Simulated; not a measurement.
# Ti₆C: geometry relaxation (part 1 of 3)

Ti₆C (slab, 7 atoms in the cell), computed with DFT PBE, scalar-relativistic, plane waves, PAW, PAW set soft_1, no spin polarisation.

The structure derives from an entry of the Crystallography Open Database. The input holds or restrains some coordinates. Forces given for the steps count only the free coordinates.

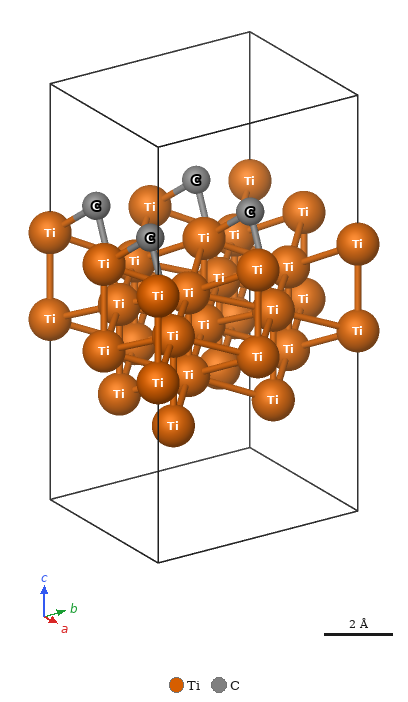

*The input geometry (ball-and-stick view of the 2 × 2 repeat of the cell, with the vacuum cut short, seen slightly off an axis). An atom can appear more than once, as a periodic image.*

Input file:
```yaml
crystal:
  lattice:
    - [4.6037402166, 0.0, 0.0]
    - [-2.3018701083, 3.98695598, 0.0]
    - [0.0, 0.0, 19.9968207969]
  atoms:
    - { symbol: Ti, position: [0.6666666667, 0.3333333333, 0.2000317971] }
    - { symbol: Ti, position: [0.3333333333, 0.6666666667, 0.247025994] }
    - { symbol: Ti, position: [0.0, 0.0, 0.2940201911] }
    - { symbol: Ti, position: [0.6666666667, 0.3333333333, 0.3353091166] }
    - { symbol: Ti, position: [0.3333333333, 0.6666666667, 0.3717707096] }
    - { symbol: Ti, position: [0.0, 0.0, 0.4249085834] }
    - { symbol: C, position: [0.4444444444, 0.2222222222, 0.4779170096] }
basis:
  ecutwfc: 420
kpoints:
  mp_grid: { grid: [6, 6, 1] }
hamiltonian:
  xc: pbe
  pseudopotentials: { kind: paw, paw: { folder: soft_1 } }
scf:
  occupations: { method: gaussian, width: 0.1 }
output:
  forces: true
  eigenvalues: true
relax:
  adjacent_minimum: "off"
  f_tol: 0.025
  max_steps: 16
  constraints: [{ sites: [0, 1, 2, 3, 4, 5] }, { sites: [6], fix: xy }]
efield:
  axis: 3
  dipole_correction: true
  ramp_width: 0.04
```

Run on 1 thread of Intel Xeon (Granite Rapids), 32 GiB of memory available, shared host.

Command:
```bash
dft run input.yaml --threads 1 --pin off --max-ram 3072MiB --backend cpu --events-out ev --progress --plain --runs-dir out
```

Output:
```
Engine: dft, x86_64-unknown-linux-gnu
Pseudopotentials: kind: paw
Pseudopotential: Ti, paw, valence charge 12, recommended cutoff 420 eV (normal), [file]
Pseudopotential: C, paw, valence charge 4, recommended cutoff 420 eV (normal), [file]
Functional definition: PBE
  parameter kappa = 0.804
  parameter beta = 0.06672455060314922
  exchange = pbe_x(kappa = kappa, mu = beta*pi^2/3)
  correlation = pbe_c(beta = beta)
Crystal: 7 atoms, lattice volume = 367.040 Å³
Basis set: ecut = 420 eV, 7225 PW (Γ), exchange–correlation on 64×64×270 points (8 copies of the dense FFT grid, shifted against one another)
Bands: 46, of which v1, the nominal top of the filled ones, is band 38 counted from 1 (37 counted from 0)
Symmetry: 2 space group operations
Space group: Cm (ITA 8), of the structure as read, at distance tolerance 7.2e-5 Å
k-points: 13 of 36 (time reversal used)
Non-local potential: Ti, projectors of the file, l = 0: 3, l = 1: 2, l = 2: 3, l = 3: 1
Non-local potential: C, projectors of the file, l = 0: 2, l = 1: 2, l = 2: 1
PAW form: soft (Blöchl's): semilocal exchange-correlation on the pseudo side does not see the compensation charge
PAW one-centre angular grid: Ti, 590 points (default); XC on 64 Gauss nodes
PAW one-centre angular grid: C, 110 points (default); XC on 64 Gauss nodes
Initial density: superposition of atomic densities (neutral atoms: chi_scale 0, normalization atom)
Initial wavefunctions: pseudopotential atomic-orbital guess
Functional: x = pbe(κ = 0.804, μ = 0.2195149727645171), c = pbe(β = 0.06672455060314922)
SCF iter   1: F=—  HF=-15248.520352 eV  |F-HF|=—  |Δ(HF+E_count)|=         —  Δρ=5.73e-2  dr2=7.79e1  ethr=3.10e-3  p=-0.000 e·Å  D=-2.53e-6 V/Å  ΔV_dip=0.00 eV  dr2_dipole=7.44e0  V_vac-E_F(+/−)=8.16/8.16 eV  ⟨swp⟩=9.5  Hψ=2882  notcnv=0
efield: sawtooth ramp at fractional position 0.8190 (placed from the atoms, in the widest stretch of the axis that holds none; the zero of the levels goes with the place), width 0.0400; the density the first Hamiltonian is built on has a dipole p = -0.000 e·Å; the dipole correction subtracts the counter field D = -2.53e-6 V/Å, which shifts the + side's vacuum level by +0.00 eV against the − side's; the planar-averaged density in the ramp window peaks in size at 2.0e-6 e/Å³
preconditioner: auto → LDOS  [metal: Δε(μ)=0.018 eV  Ē_g=3.128 eV  σ=0.100 eV  W_gap=0.10  n_scr=66 (ndim 8)  ℏωp=10.3 eV  f_vac=0.563  D(μ)=11.22/eV (n_scr^D=80)  β→1.0]
SCF iter   2: F=—  HF=-15246.815032 eV  |F-HF|=—  |Δ(HF+E_count)|=    1.71e0  Δρ=1.32e-1  dr2=2.29e2  ethr=3.10e-3  p=-0.393 e·Å  D=-1.94e-1 V/Å  ΔV_dip=3.87 eV  dr2_dipole=3.42e1  V_vac-E_F(+/−)=6.38/2.51 eV  ⟨swp⟩=8.7  Hψ=2512  notcnv=0  defer=21  recentre
SCF iter   3: F=—  HF=-15242.651380 eV  |F-HF|=—  |Δ(HF+E_count)|=    4.16e0  Δρ=4.13e-2  dr2=2.83e1  ethr=3.10e-3  p=-0.075 e·Å  D=-3.71e-2 V/Å  ΔV_dip=0.74 eV  dr2_dipole=3.82e0  V_vac-E_F(+/−)=6.83/6.09 eV  ⟨swp⟩=7.0  Hψ=2142  notcnv=0  defer=12
SCF iter   4: F=—  HF=-15241.100292 eV  |F-HF|=—  |Δ(HF+E_count)|=    1.55e0  Δρ=2.27e-2  dr2=6.44e0  ethr=3.10e-3  p=-0.193 e·Å  D=-9.51e-2 V/Å  ΔV_dip=1.90 eV  dr2_dipole=1.13e0  V_vac-E_F(+/−)=6.04/4.14 eV  ⟨swp⟩=4.2  Hψ=1060  notcnv=0  defer=18
SCF iter   5: F=—  HF=-15240.900241 eV  |F-HF|=—  |Δ(HF+E_count)|=   2.00e-1  Δρ=1.32e-2  dr2=1.76e0  ethr=3.10e-3  p=-0.225 e·Å  D=-1.11e-1 V/Å  ΔV_dip=2.21 eV  dr2_dipole=1.81e-1  V_vac-E_F(+/−)=6.03/3.82 eV  ⟨swp⟩=3.0  Hψ=674  notcnv=0  defer=18
SCF iter   6: F=—  HF=-15240.847322 eV  |F-HF|=—  |Δ(HF+E_count)|=   5.29e-2  Δρ=4.20e-3  dr2=1.90e-1  ethr=2.32e-3  p=-0.257 e·Å  D=-1.26e-1 V/Å  ΔV_dip=2.53 eV  dr2_dipole=3.97e-2  V_vac-E_F(+/−)=6.00/3.47 eV  ⟨swp⟩=4.3  Hψ=895  notcnv=0  defer=16
SCF iter   7: F=—  HF=-15240.844300 eV  |F-HF|=—  |Δ(HF+E_count)|=   3.02e-3  Δρ=3.00e-3  dr2=1.88e-1  ethr=2.50e-4  p=-0.259 e·Å  D=-1.28e-1 V/Å  ΔV_dip=2.55 eV  dr2_dipole=4.91e-2  V_vac-E_F(+/−)=5.95/3.40 eV  ⟨swp⟩=2.7  Hψ=933  notcnv=0  defer=14
SCF iter   8: F=—  HF=-15240.841418 eV  |F-HF|=—  |Δ(HF+E_count)|=   2.88e-3  Δρ=6.94e-4  dr2=6.23e-3  ethr=2.47e-4  p=-0.252 e·Å  D=-1.24e-1 V/Å  ΔV_dip=2.48 eV  dr2_dipole=1.34e-3  V_vac-E_F(+/−)=5.93/3.44 eV  ⟨swp⟩=1.1  Hψ=595  notcnv=0  defer=13
SCF iter   9: F=—  HF=-15240.841328 eV  |F-HF|=—  |Δ(HF+E_count)|=   8.98e-5  Δρ=4.36e-4  dr2=1.33e-3  ethr=8.20e-6  p=-0.250 e·Å  D=-1.23e-1 V/Å  ΔV_dip=2.46 eV  dr2_dipole=7.54e-6  V_vac-E_F(+/−)=5.93/3.47 eV  ⟨swp⟩=2.0  Hψ=790  notcnv=0  defer=13
SCF iter  10: F=—  HF=-15240.841362 eV  |F-HF|=—  |Δ(HF+E_count)|=   3.37e-5  Δρ=1.92e-4  dr2=7.71e-4  ethr=1.74e-6  p=-0.250 e·Å  D=-1.23e-1 V/Å  ΔV_dip=2.47 eV  dr2_dipole=2.02e-4  V_vac-E_F(+/−)=5.93/3.46 eV  ⟨swp⟩=2.0  Hψ=702  notcnv=0  defer=13
SCF iter  11: F=—  HF=-15240.841367 eV  |F-HF|=—  |Δ(HF+E_count)|=   5.04e-6  Δρ=7.96e-5  dr2=6.80e-5  ethr=1.02e-6  p=-0.250 e·Å  D=-1.23e-1 V/Å  ΔV_dip=2.46 eV  dr2_dipole=1.56e-5  V_vac-E_F(+/−)=5.93/3.47 eV  ⟨swp⟩=1.3  Hψ=600  notcnv=0  defer=13
SCF iter  12: F=-15240.841366 eV  HF=-15240.841369 eV  |F-HF|=2.58e-6  |Δ(HF+E_count)|=   1.58e-6  Δρ=2.27e-5  dr2=4.17e-6  ethr=2.06e-8  p=-0.249 e·Å  D=-1.23e-1 V/Å  ΔV_dip=2.46 eV  dr2_dipole=9.44e-8  V_vac-E_F(+/−)=5.93/3.47 eV  ⟨swp⟩=21.4  Hψ=3427  notcnv=0
SCF 1 converged in 12 iterations: F = -15240.841366 eV  dr2 = 4.17e-6
  greatest PAW one-centre occupation: 0.999 electrons in one spin orbital (limit 2), on the Ti atom at site 2 (counted from 0), in its partial waves of l = 0
relax step   1: F+E_penalty+E_count = -15240.84136625 eV  Δ(F+E_penalty+E_count) = +0.000e0 eV  max|allowed force component| = 3.588e0 eV/Å  Δτ_max = 0.0000 Å  (12 SCF iters, dr2 threshold 1.56e-5 eV, accepted)
Initial density: handed on by an earlier stage of this run
Initial wavefunctions: those handed on with the density
iter 1 solved again at ethr=8.30e-4 eV; its pass at ethr=3.10e-3 eV (dr2=6.31e-1 eV) is discarded
SCF iter   1: F=—  HF=-15241.574552 eV  |F-HF|=—  |Δ(HF+E_count)|=         —  Δρ=7.76e-3  dr2=6.88e-1  ethr=8.30e-4  p=-0.249 e·Å  D=-1.23e-1 V/Å  ΔV_dip=2.46 eV  dr2_dipole=1.40e-1  V_vac-E_F(+/−)=5.94/3.48 eV  ⟨swp⟩=1.1  Hψ=1858  notcnv=0  defer=12
efield: sawtooth ramp at fractional position 0.8190 (handed on by an earlier solve), width 0.0400; the density the first Hamiltonian is built on has a dipole p = -0.249 e·Å; the dipole correction subtracts the counter field D = -1.23e-1 V/Å, which shifts the + side's vacuum level by +2.46 eV against the − side's; the planar-averaged density in the ramp window peaks in size at 2.7e-6 e/Å³
eigensolver tolerance schedule calibrated: the retry pair's looser diagonalisation under-reported the residual by θ = 0.08 (0.15/decade); ethr = c·dr2/N_el runs at the constant in force after the calibration composes with the one it found (an armed cap, an earlier calibration), c = 4.7e-2
preconditioner: auto → LDOS  [metal: Δε(μ)=0.029 eV  Ē_g=2.548 eV  σ=0.100 eV  W_gap=0.16  n_scr=66 (ndim 8)  ℏωp=10.3 eV  f_vac=0.585  D(μ)=14.41/eV (n_scr^D=94)  β→1.0]
SCF iter   2: F=—  HF=-15241.539085 eV  |F-HF|=—  |Δ(HF+E_count)|=   3.55e-2  Δρ=4.98e-3  dr2=2.10e-1  ethr=4.24e-4  p=-0.229 e·Å  D=-1.13e-1 V/Å  ΔV_dip=2.26 eV  dr2_dipole=3.23e-2  V_vac-E_F(+/−)=5.71/3.45 eV  ⟨swp⟩=2.2  Hψ=859  notcnv=0  defer=12
SCF iter   3: F=—  HF=-15241.524343 eV  |F-HF|=—  |Δ(HF+E_count)|=   1.47e-2  Δρ=1.42e-3  dr2=1.80e-2  ethr=1.29e-4  p=-0.229 e·Å  D=-1.13e-1 V/Å  ΔV_dip=2.26 eV  dr2_dipole=1.84e-3  V_vac-E_F(+/−)=5.71/3.46 eV  ⟨swp⟩=2.0  Hψ=861  notcnv=0  defer=12
SCF iter   4: F=—  HF=-15241.522852 eV  |F-HF|=—  |Δ(HF+E_count)|=   1.49e-3  Δρ=3.66e-4  dr2=1.42e-3  ethr=1.11e-5  p=-0.227 e·Å  D=-1.12e-1 V/Å  ΔV_dip=2.24 eV  dr2_dipole=1.84e-4  V_vac-E_F(+/−)=5.69/3.46 eV  ⟨swp⟩=2.5  Hψ=886  notcnv=0  defer=12
SCF iter   5: F=—  HF=-15241.522827 eV  |F-HF|=—  |Δ(HF+E_count)|=   2.50e-5  Δρ=1.01e-4  dr2=4.53e-5  ethr=6.16e-8  p=-0.226 e·Å  D=-1.11e-1 V/Å  ΔV_dip=2.22 eV  dr2_dipole=1.55e-6  V_vac-E_F(+/−)=5.68/3.45 eV  ⟨swp⟩=15.7  Hψ=3043  notcnv=0
SCF iter   6: F=-15241.522840 eV  HF=-15241.522846 eV  |F-HF|=5.98e-6  |Δ(HF+E_count)|=   1.85e-5  Δρ=3.99e-5  dr2=1.03e-5  ethr=2.79e-8  p=-0.225 e·Å  D=-1.11e-1 V/Å  ΔV_dip=2.22 eV  dr2_dipole=8.50e-7  V_vac-E_F(+/−)=5.67/3.46 eV  ⟨swp⟩=6.8  Hψ=1968  notcnv=0
SCF 2 converged in 6 iterations: F = -15241.522840 eV  dr2 = 1.03e-5
relax step   2: F+E_penalty+E_count = -15241.52283999 eV  Δ(F+E_penalty+E_count) = -6.815e-1 eV  max|allowed force component| = 3.360e0 eV/Å  Δτ_max = 0.1950 Å  (6 SCF iters, dr2 threshold 1.00e-4 eV, accepted)
iter 1 solved again at ethr=3.70e-4 eV; its pass at ethr=3.10e-3 eV (dr2=2.81e-1 eV) is discarded
SCF iter   1: F=—  HF=-15242.183158 eV  |F-HF|=—  |Δ(HF+E_count)|=         —  Δρ=6.20e-3  dr2=3.19e-1  ethr=3.70e-4  p=-0.225 e·Å  D=-1.11e-1 V/Å  ΔV_dip=2.22 eV  dr2_dipole=2.97e-2  V_vac-E_F(+/−)=5.68/3.46 eV  ⟨swp⟩=1.1  Hψ=1858  notcnv=0  defer=13
efield: sawtooth ramp at fractional position 0.8190 (handed on by an earlier solve), width 0.0400; the density the first Hamiltonian is built on has a dipole p = -0.225 e·Å; the dipole correction subtracts the counter field D = -1.11e-1 V/Å, which shifts the + side's vacuum level by +2.22 eV against the − side's; the planar-averaged density in the ramp window peaks in size at 2.8e-6 e/Å³
eigensolver tolerance schedule calibrated: the retry pair's looser diagonalisation under-reported the residual by θ = 0.12 (0.13/decade); ethr = c·dr2/N_el runs at the constant in force after the calibration composes with the one it found (an armed cap, an earlier calibration), c = 5.9e-2
preconditioner: auto → LDOS  [metal: Δε(μ)=0.023 eV  Ē_g=2.619 eV  σ=0.100 eV  W_gap=0.13  n_scr=66 (ndim 8)  ℏωp=10.3 eV  f_vac=0.591  D(μ)=13.93/eV (n_scr^D=94)  β→1.0]
SCF iter   2: F=—  HF=-15242.151235 eV  |F-HF|=—  |Δ(HF+E_count)|=   3.19e-2  Δρ=4.28e-3  dr2=1.21e-1  ethr=2.47e-4  p=-0.190 e·Å  D=-9.34e-2 V/Å  ΔV_dip=1.87 eV  dr2_dipole=1.23e-2  V_vac-E_F(+/−)=5.30/3.43 eV  ⟨swp⟩=2.1  Hψ=857  notcnv=0  defer=13
SCF iter   3: F=—  HF=-15242.138264 eV  |F-HF|=—  |Δ(HF+E_count)|=   1.30e-2  Δρ=9.04e-4  dr2=6.78e-3  ethr=9.37e-5  p=-0.194 e·Å  D=-9.56e-2 V/Å  ΔV_dip=1.91 eV  dr2_dipole=4.30e-4  V_vac-E_F(+/−)=5.35/3.44 eV  ⟨swp⟩=2.0  Hψ=829  notcnv=0  defer=13
SCF iter   4: F=—  HF=-15242.137551 eV  |F-HF|=—  |Δ(HF+E_count)|=   7.13e-4  Δρ=3.50e-4  dr2=9.58e-4  ethr=5.25e-6  p=-0.190 e·Å  D=-9.37e-2 V/Å  ΔV_dip=1.87 eV  dr2_dipole=7.19e-5  V_vac-E_F(+/−)=5.31/3.44 eV  ⟨swp⟩=3.1  Hψ=1072  notcnv=0  defer=13
SCF iter   5: F=-15242.137499 eV  HF=-15242.137503 eV  |F-HF|=4.76e-6  |Δ(HF+E_count)|=   4.80e-5  Δρ=7.54e-5  dr2=2.79e-5  ethr=7.74e-8  p=-0.189 e·Å  D=-9.31e-2 V/Å  ΔV_dip=1.86 eV  dr2_dipole=2.14e-6  V_vac-E_F(+/−)=5.30/3.44 eV  ⟨swp⟩=14.3  Hψ=2970  notcnv=0
SCF 3 converged in 5 iterations: F = -15242.137499 eV  dr2 = 2.79e-5
relax step   3: F+E_penalty+E_count = -15242.13749865 eV  Δ(F+E_penalty+E_count) = -6.147e-1 eV  max|allowed force component| = 2.918e0 eV/Å  Δτ_max = 0.1950 Å  (5 SCF iters, dr2 threshold 1.00e-4 eV, accepted)
iter 1 solved again at ethr=2.46e-4 eV; its pass at ethr=3.10e-3 eV (dr2=1.87e-1 eV) is discarded
```

The PBE relaxation behind this (7 atoms in its input) took 86 s of wall time on one thread of Intel Xeon 6975P-C (Granite Rapids). The machine was shared, and the program was a development build.
